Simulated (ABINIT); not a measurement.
# Beyond one shot: TePb (Fm-3m)

Wanted: G0W0 and self-consistent gaps of TePb (Fm-3m), with the cost of the cycles.

Method: PBE and many-body steps on it, plane waves, in ABINIT 10.8.3.

**What was measured.**

- Gap 0.19 eV: direct gap at L; earlier experiment (Expt. column of Table 1); 4 K; bulk crystal (literature value) (quoted in “Electronic band structure of epitaxial PbTe (111) thin films observed by angle-resolved photoemission spectroscopy”, 2017, arxiv:1704.07516).

- Gap 0.32 eV: direct gap at L; earlier experiment (Expt. column of Table 1); 300 K; bulk crystal (literature value) (quoted in “Electronic band structure of epitaxial PbTe (111) thin films observed by angle-resolved photoemission spectroscopy”, 2017, arxiv:1704.07516).

- Gap 0.37 eV: thermally activated gap from Seebeck maximum; Seebeck coefficient maximum; bulk crystal (Bridgman-grown p-type crystal, maximum near 450-500 K) (“Site-Specific Contributions to the Band Inversion in a Topological Crystalline Insulator”, 2015, arxiv:1506.06328).

## (1) Set-up

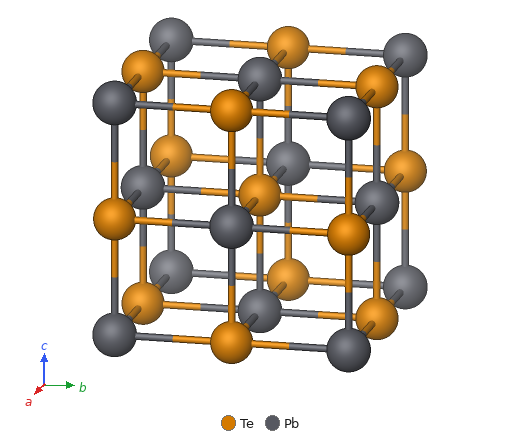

The cell as given, slightly off an axis (tellurium orange, lead dark grey). This picture shows the conventional cell, with its axes. Some periodic images of atoms are drawn too.

The cell and positions come from the Crystallography Open Database and are kept as given unless a step says otherwise. Spin-orbit coupling is left out unless a step names it.

## (2) Empty states on the mesh, 4×4×4 mesh, 184 bands

This step: ABINIT 10.8.3; DFT, PBE, plane waves, norm-conserving pseudopotentials.

The sums over transitions need many empty states on a uniform mesh; this step solves for them.

run.abi reads:

```
acell 3*1.0 Angstrom
rprim 
  -0.000000000000 3.231000000000 3.231000000000
  3.231000000000 0.000000000000 3.231000000000
  3.231000000000 3.231000000000 0.000000000000
ntypat 2
znucl 52 82
natom 2
typat 1 2
xred 
  0.500000000000 0.500000000000 0.500000000000
  0.000000000000 0.000000000000 0.000000000000
pp_dirpath "pseudos"
pseudos "Te.upf, Pb.upf"
ecut 39
ngkpt 4 4 4
nshiftk 1
shiftk 0 0 0
kptopt 1
chksymbreak 0
irdden 1
istwfk *1
nband 184
prtvol 0
optdriver 6
gwr_task "HDIAGO"
paral_kgb 0
occopt 1
indata_prefix "in"
outdata_prefix "out"
tmpdata_prefix "tmp"
```

Run with:

```sh
OMP_NUM_THREADS=1 mpirun -n 8 abinit run.abi > log
```

What it wrote:

```text
.Version 10.8.3 of ABINIT. v10.8.2 released Aug 2026.

 Symmetries : space group Fm -3 m (#225); Bravais cF (face-center cubic)
[... echo of the input left out ...]
== DATASET  1 ==================================================================
-   mpi_nproc: 8, omp_nthreads: 1 (-1 if OMP is not activated)

--- !DatasetInfo
iteration_state: {dtset: 1, }
dimensions: {natom: 2, nkpt: 8, mband: 184, nsppol: 1, nspinor: 1, nspden: 1, mpw: 5346, }
cutoff_energies: {ecut:  39.0, pawecutdg:  -1.0, }
[...]
Direct band gap semiconductor
 Fundamental gap:     0.739 (eV)
   VBM:     7.229 (eV) at k: [ 5.0000E-01,  0.0000E+00,  0.0000E+00]
   CBM:     7.968 (eV) at k: [ 5.0000E-01,  0.0000E+00,  0.0000E+00]
 Direct gap:         0.739 (eV) at k: [ 5.0000E-01,  0.0000E+00,  0.0000E+00]

== END DATASET(S) ==============================================================
================================================================================

 -outvars: echo values of variables after computation  --------
           etotal      0.0000000000E+00
            nband         184
             nkpt           8
          spgroup         225
 [... the other variables as echoed above ...]

 Calculation completed.
```

Elapsed: 40 s, on 8 MPI ranks of AMD EPYC 9R45, shared host; peak memory 12 GiB.

This step gave:

```
gap                                                           : 0.7389 eV
k of the valence top                                          : 0.5, 0, 0
k of the conduction bottom                                    : 0.5, 0, 0
least direct gap                                              : 0.7389 eV
k points computed                                             : 8
lowest point of the top converged band, above the valence top : 86.9043 eV
```

On this mesh the gap is 0.739 eV.

The density comes from a self-consistent run that is not shown.

## (3) Screening, 4×4×4 mesh, 176 bands, screening to 163.3 eV

The RPA dielectric matrix is built and inverted for each q.

This step: RPA screening on PBE, plane waves, norm-conserving pseudopotentials.

Edit run.abi of step 2 so:

```diff
@@ -20,10 +20,11 @@
 chksymbreak 0
-irdden 1
 istwfk *1
-nband 184
-prtvol 0
-optdriver 6
-gwr_task "HDIAGO"
-paral_kgb 0
 occopt 1
+irdwfk 1
+optdriver 3
+nband 176
+ecuteps 6
+inclvkb 2
+awtr 1
+symchi 1
 indata_prefix "in"
```

What it wrote:

```text
.Version 10.8.3 of ABINIT. v10.8.2 released Aug 2026.

 Symmetries : space group Fm -3 m (#225); Bravais cF (face-center cubic)
[... echo of the input left out ...]
== DATASET  1 ==================================================================
-   mpi_nproc: 8, omp_nthreads: 1 (-1 if OMP is not activated)

--- !DatasetInfo
iteration_state: {dtset: 1, }
dimensions: {natom: 2, nkpt: 8, mband: 176, nsppol: 1, nspinor: 1, nspden: 1, mpw: 5346, }
cutoff_energies: {ecut:  39.0, pawecutdg:  -1.0, }
electrons: {nelect:   4.60000000E+01, charge:   0.00000000E+00, occopt:   1.00000000E+00, tsmear:   1.00000000E-02, }

 SCREENING: Calculation of the susceptibility and dielectric matrices

 Based on a program developped by R.W. Godby, V. Olevano, G. Onida, and L. Reining.
 Incorporated in ABINIT by V. Olevano, G.-M. Rignanese, and M. Torrent.
.Using double precision arithmetic ; gwpc =  8

[... cell and pseudopotentials left out ...]
--------------------------------------------------------------------------------

 ==== K-mesh for the wavefunctions ====
 Number of points in the irreducible wedge :     8
[... list of points left out ...]
 Together with 48 symmetry operations and time-reversal symmetry
 yields    64 points in the full Brillouin Zone.

 ==== Q-mesh for the screening function ====
 Number of points in the irreducible wedge :     8
[... list of points left out ...]
 Together with 48 symmetry operations and time-reversal symmetry
 yields    64 points in the full Brillouin Zone.

 setmesh: FFT mesh size selected  =    36x   36x   36
          total number of points  =        46656

 vcoul_init : cutoff-mode = AUXILIARY_FUNCTION
 q-points for optical limit:   1
     1)      0.000010    0.000020    0.000030

- screening: taking advantage of time-reversal symmetry
- Maximum band index for partially occupied states nbvw = 23
- Remaining bands to be divided among processors   nbcw = 153
- Number of bands treated by each node ~19

 Number of electrons calculated from density =   46.0000; Expected =   46.0000
 average of density, n =  0.101046
 r_s =    1.3319
 omega_plasma =   30.6631 [eV]

 calculating chi0 at frequencies [eV] :
  1    0.000000E+00    0.000000E+00
  2    0.000000E+00    3.066308E+01

--------------------------------------------------------------------------------
  q-point number  1        q = ( 0.000000, 0.000000, 0.000000) [r.l.u.]
--------------------------------------------------------------------------------
[... chi0 elements left out ...]
 For q-point:  0.000010 0.000020 0.000030
  dielectric constant =  38.5552
  dielectric constant without local fields =  41.2408

  Average fulfillment of the sum rule on Im[epsilon] for q-point    1 :     72.67  [%]
[... wings left out ...]
  q-point number  2        q = ( 0.250000, 0.000000, 0.000000) [r.l.u.]
--------------------------------------------------------------------------------
[... chi0 elements left out ...]
  Average fulfillment of the sum rule on Im[epsilon] for q-point    2 :     82.73  [%]

 [... 6 further q-points ...]
```

It took 32 s on 8 MPI ranks; peak memory 3.2 GiB.

Numbers from this step:

- ε∞ with local fields, on this mesh, along the program's q direction: 38.56
- the same without local fields: 41.24
- plasma frequency: 30.66 eV
- plane waves in the screening matrix: 331

Local fields lower ε∞ by 7 %.

## (4) G0W0

The self-energy is evaluated for the states that the input lists, and the levels follow from it, in one-shot runs by the linearised quasiparticle equation.

This step: G0W0 on PBE, plane waves, norm-conserving pseudopotentials.

Edit run.abi of step 3 so:

```diff
@@ -23,8 +23,17 @@
 irdwfk 1
-optdriver 3
+optdriver 4
 nband 176
+gwcalctyp 0
+ecutsigx 39
+symsigma 1
+nkptgw 2
+kptgw 
+  0.5000000000 0.0000000000 0.0000000000
+  0.0000000000 0.0000000000 0.0000000000
+bdgw 
+  21 26
+  21 26
 ecuteps 6
-inclvkb 2
-awtr 1
-symchi 1
+irdscr 1
+ppmodel 1
 indata_prefix "in"
```

What it wrote:

```text
.Version 10.8.3 of ABINIT. v10.8.2 released Aug 2026.

 Symmetries : space group Fm -3 m (#225); Bravais cF (face-center cubic)
[... echo of the input left out ...]
== DATASET  1 ==================================================================
-   mpi_nproc: 8, omp_nthreads: 1 (-1 if OMP is not activated)

--- !DatasetInfo
iteration_state: {dtset: 1, }
dimensions: {natom: 2, nkpt: 8, mband: 176, nsppol: 1, nspinor: 1, nspden: 1, mpw: 5346, }
cutoff_energies: {ecut:  39.0, pawecutdg:  -1.0, }
electrons: {nelect:   4.60000000E+01, charge:   0.00000000E+00, occopt:   1.00000000E+00, tsmear:   1.00000000E-02, }

 SIGMA: Calculation of the GW corrections

 Based on a program developped by R.W. Godby, V. Olevano, G. Onida, and L. Reining.
 Incorporated in ABINIT by V. Olevano, G.-M. Rignanese, and M. Torrent.
.Using double precision arithmetic ; gwpc =  8

[... cell and pseudopotentials left out ...]
--------------------------------------------------------------------------------

 ==== K-mesh for the wavefunctions ====
 Number of points in the irreducible wedge :     8
[... list of points left out ...]
 Together with 48 symmetry operations and time-reversal symmetry
 yields    64 points in the full Brillouin Zone.

 ==== Q-mesh for screening function ====
 Number of points in the irreducible wedge :     8
[... list of points left out ...]
 Together with 48 symmetry operations and time-reversal symmetry
 yields    64 points in the full Brillouin Zone.

 vcoul_init : cutoff-mode = AUXILIARY_FUNCTION
 q-points for optical limit:   1
     1)      0.000010    0.000020    0.000030
 setmesh: FFT mesh size selected  =    50x   50x   50
          total number of points  =       125000

 Number of electrons calculated from density =   46.0000; Expected =   46.0000
 average of density, n =  0.101046
 r_s =    1.3319
 omega_plasma =   30.6631 [eV]

 === KS Band Gaps ===
  >>>> For spin  1
   Minimum direct gap =   0.7389 [eV], located at k-point      :   0.5000  0.0000  0.0000
   Fundamental gap    =   0.7389 [eV], Top of valence bands at :   0.5000  0.0000  0.0000
                                       Bottom of conduction at :   0.5000  0.0000  0.0000
 SIGMA fundamental parameters:
 PLASMON POLE MODEL  1
 number of plane-waves for SigmaX                 5209
 number of plane-waves for SigmaC and W            331
 number of plane-waves for wavefunctions          5209
 number of bands                                   176
 number of independent spin polarizations            1
 number of spinorial components                      1
 number of k-points in IBZ                           8
 number of q-points in IBZ                           8
 number of symmetry operations                      48
 number of k-points in BZ                           64
 number of q-points in BZ                           64
 number of frequencies for dSigma/dE                 9
 frequency step for dSigma/dE [eV]                0.25
 number of omega for Sigma on real axis              0
 max omega for Sigma on real axis  [eV]           0.00
 zcut for avoiding poles [eV]                     0.10

 EPSILON^-1 parameters (SCR file):
 dimension of the eps^-1 matrix on file            331
 dimension of the eps^-1 matrix used               331
 number of plane-waves for wavefunctions          5209
 number of bands                                   176
 number of q-points in IBZ                           8
 number of frequencies                               2
 number of real frequencies                          1
 number of imag frequencies                          1

 matrix elements of self-energy operator (all in [eV])

 Perturbative Calculation

--- !SelfEnergy_ee
iteration_state: {dtset: 1, }
kpoint     : [   0.500,    0.000,    0.000, ]
spin       : 1
KS_gap     :    0.739
QP_gap     :    0.895
Delta_QP_KS:    0.156
data: !SigmaeeData |
     Band     E0 <VxcDFT>   SigX SigC(E0)      Z dSigC/dE  Sig(E)    E-E0       E
       21   6.340 -12.692 -14.527   1.216   0.790  -0.266 -13.181  -0.489   5.852
       22   6.340 -12.692 -14.527   1.216   0.790  -0.266 -13.181  -0.489   5.852
       23   7.229 -13.010 -13.885   0.472   0.799  -0.252 -13.332  -0.322   6.907
       24   7.968 -10.337  -7.126  -3.415   0.809  -0.237 -10.502  -0.165   7.802
       25   8.507 -10.665  -7.476  -3.388   0.807  -0.240 -10.826  -0.161   8.346
       26   8.507 -10.665  -7.476  -3.388   0.807  -0.240 -10.826  -0.161   8.346

--- !SelfEnergy_ee
iteration_state: {dtset: 1, }
kpoint     : [   0.000,    0.000,    0.000, ]
spin       : 1
KS_gap     :    5.425
QP_gap     :    5.938
Delta_QP_KS:    0.512
data: !SigmaeeData |
     Band     E0 <VxcDFT>   SigX SigC(E0)      Z dSigC/dE  Sig(E)    E-E0       E
[...]
24  11.309 -11.610  -7.068  -4.534   0.792  -0.263 -11.604   0.006  11.315
       25  11.309 -11.610  -7.068  -4.534   0.792  -0.263 -11.604   0.006  11.315
       26  11.309 -11.610  -7.068  -4.534   0.792  -0.263 -11.604   0.006  11.315

== END DATASET(S) ==============================================================
================================================================================

 -outvars: echo values of variables after computation  --------
           etotal      0.0000000000E+00
            nband         176
             nkpt           8
          spgroup         225
 [... the other variables as echoed above ...]

 Calculation completed.
```

Wall time 12 s (8 MPI ranks); peak memory 2.6 GiB.

Numbers from this step:

```yaml
g0w0_gap_on_the_points_computed: 0.8950 eV
starting_gap_on_the_mesh: 0.7389 eV
k_of_the_valence_top: 0.5, 0, 0
k_of_the_conduction_bottom: 0.5, 0, 0
z_at_the_valence_top: 0.799
z_at_the_conduction_bottom: 0.809
least_direct_g0w0_gap_on_the_computed_points: 0.8950 eV
```

The gap on the mesh goes from 0.74 eV to 0.89 eV, a correction of +0.16 eV.

## (5) QSGW, cycle 1

This step: QSGW on PBE, plane waves, norm-conserving pseudopotentials.

Edit run.abi of step 4 so:

```diff
@@ -25,12 +25,24 @@
 nband 176
-gwcalctyp 0
+gwcalctyp 28
 ecutsigx 39
-symsigma 1
-nkptgw 2
+symsigma 0
+nkptgw 8
 kptgw 
+  0.0000000000 0.0000000000 0.0000000000
+  0.2500000000 0.0000000000 0.0000000000
   0.5000000000 0.0000000000 0.0000000000
-  0.0000000000 0.0000000000 0.0000000000
+  0.2500000000 0.2500000000 0.0000000000
+  0.5000000000 0.2500000000 0.0000000000
+  -0.2500000000 0.2500000000 0.0000000000
+  0.5000000000 0.5000000000 0.0000000000
+  -0.2500000000 0.5000000000 0.2500000000
 bdgw 
-  21 26
-  21 26
+  19 30
+  19 30
+  19 30
+  19 30
+  19 30
+  19 30
+  19 30
+  19 30
 ecuteps 6
@@ -38,2 +50,3 @@
 ppmodel 1
+rhoqpmix 0.3
 indata_prefix "in"
```

What it wrote:

```text
.Version 10.8.3 of ABINIT. v10.8.2 released Aug 2026.

 Symmetries : space group Fm -3 m (#225); Bravais cF (face-center cubic)
[... echo of the input left out ...]
== DATASET  1 ==================================================================
-   mpi_nproc: 8, omp_nthreads: 1 (-1 if OMP is not activated)

--- !DatasetInfo
iteration_state: {dtset: 1, }
dimensions: {natom: 2, nkpt: 8, mband: 176, nsppol: 1, nspinor: 1, nspden: 1, mpw: 5346, }
cutoff_energies: {ecut:  39.0, pawecutdg:  -1.0, }
electrons: {nelect:   4.60000000E+01, charge:   0.00000000E+00, occopt:   1.00000000E+00, tsmear:   1.00000000E-02, }

 SIGMA: Calculation of the GW corrections

 Based on a program developped by R.W. Godby, V. Olevano, G. Onida, and L. Reining.
 Incorporated in ABINIT by V. Olevano, G.-M. Rignanese, and M. Torrent.
.Using double precision arithmetic ; gwpc =  8

[... cell and pseudopotentials left out ...]
--------------------------------------------------------------------------------

 ==== K-mesh for the wavefunctions ====
 Number of points in the irreducible wedge :     8
[... list of points left out ...]
 Together with 48 symmetry operations and time-reversal symmetry
 yields    64 points in the full Brillouin Zone.

 ==== Q-mesh for screening function ====
 Number of points in the irreducible wedge :     8
[... list of points left out ...]
 Together with 48 symmetry operations and time-reversal symmetry
 yields    64 points in the full Brillouin Zone.

 vcoul_init : cutoff-mode = AUXILIARY_FUNCTION
 q-points for optical limit:   1
     1)      0.000010    0.000020    0.000030
 setmesh: FFT mesh size selected  =    50x   50x   50
          total number of points  =       125000

 Number of electrons calculated from density =   46.0000; Expected =   46.0000
[...]
spin       : 1
KS_gap     :    6.102
QP_gap     :    6.515
Delta_QP_KS:    0.413
data: !SigmaeeData |
     Band     E_DFT   <VxcDFT>   E(N-1)  <Hhartree>   SigX  SigC[E(N-1)]    Z     dSigC/dE  Sig[E(N)]  DeltaE  E(N)_pert E(N)_diago
[...]
--- !SelfEnergy_ee
iteration_state: {dtset: 1, }
kpoint     : [  -0.250,    0.500,    0.250, ]
spin       : 1
KS_gap     :    2.035
QP_gap     :    2.418
Delta_QP_KS:    0.382
data: !SigmaeeData |
     Band     E_DFT   <VxcDFT>   E(N-1)  <Hhartree>   SigX  SigC[E(N-1)]    Z     dSigC/dE  Sig[E(N)]  DeltaE  E(N)_pert E(N)_diago
[...]
29    18.422   -11.321    18.422    29.743    -5.603    -5.652     1.000     0.000   -11.255     0.066    18.488    18.413
       30    18.426   -11.114    18.426    29.540    -5.412    -5.717     1.000     0.000   -11.129    -0.015    18.411    18.494

 New Fermi energy :        2.679876E-01 Ha ,    7.292314E+00 eV

 === QP Band Gaps ===
  >>>> For spin  1
   Minimum direct gap =   0.9324 [eV], located at k-point      :   0.5000  0.0000  0.0000
   Fundamental gap    =   0.9324 [eV], Top of valence bands at :   0.5000  0.0000  0.0000
                                       Bottom of conduction at :   0.5000  0.0000  0.0000

 writing QP data on file : out_QPS

 Convergence of QP corrections
 >>>>> For spin  1 <<<<<
.  kptgw no:  1; Maximum DeltaE = ( -11.952   0.007) for band index:  3
.  kptgw no:  2; Maximum DeltaE = ( -11.119   0.000) for band index:  3
.  kptgw no:  3; Maximum DeltaE = (   0.008   0.000) for band index:  2
[...]
.  kptgw no:  7; Maximum DeltaE = (  -0.228  -0.000) for band index:  3
.  kptgw no:  8; Maximum DeltaE = (  -0.119   0.000) for band index:  3

== END DATASET(S) ==============================================================
================================================================================

 -outvars: echo values of variables after computation  --------
           etotal      0.0000000000E+00
            nband         176
             nkpt           8
          spgroup         225
 [... the other variables as echoed above ...]

 Calculation completed.
```

Run time: 2.5 min. Hardware: 8 MPI ranks; peak memory 3.8 GiB; 20 min of CPU time.

This step gave:

| Quantity | Value |
| --- | --- |
| quasiparticle gap on the mesh | 0.9330 eV |
| gap of the density functional on the mesh | 0.7389 eV |
| k of the valence top | 0.5, 0, 0 |
| k of the conduction bottom | 0.5, 0, 0 |
| Z at the valence top | 1 |
| Z at the conduction bottom | 1 |
| least direct quasiparticle gap on the computed points | 0.9330 eV |

Against G0W0 in ABINIT (4×4×4 mesh, 176 bands, screening to 163.3 eV, Godby-Needs plasmon pole), the gap moves by +0.038 eV.

(Continued in part 2 of 3.)

[Paths, hosts, dates, memory and timing lines, banners, echoed tables and standing remarks are left out of the program output.]

[Logs are printed without paths, hosts, clocks, repeated set-up lines and the standing remarks that a program may print on its own settings, such as how far it seeks lower states.]

[Runs of the session that timed out or met a known fault of the program may be left out.]

[Hosts, paths, dates, database ids (printed as entryN), source tags and the programs' standing remarks are cut or masked in the printed files.]

[G0W0 gaps are taken among the corrected bands and points alone; a level outside them can change the order at an edge.]

[Where the unnamed code stands beside ABINIT at settings called matched, ABINIT's density can come from a denser mesh and the files from another edition; pairs whose starting gaps differed by over 0.03 eV were left out, so agreement reads better than it is.]
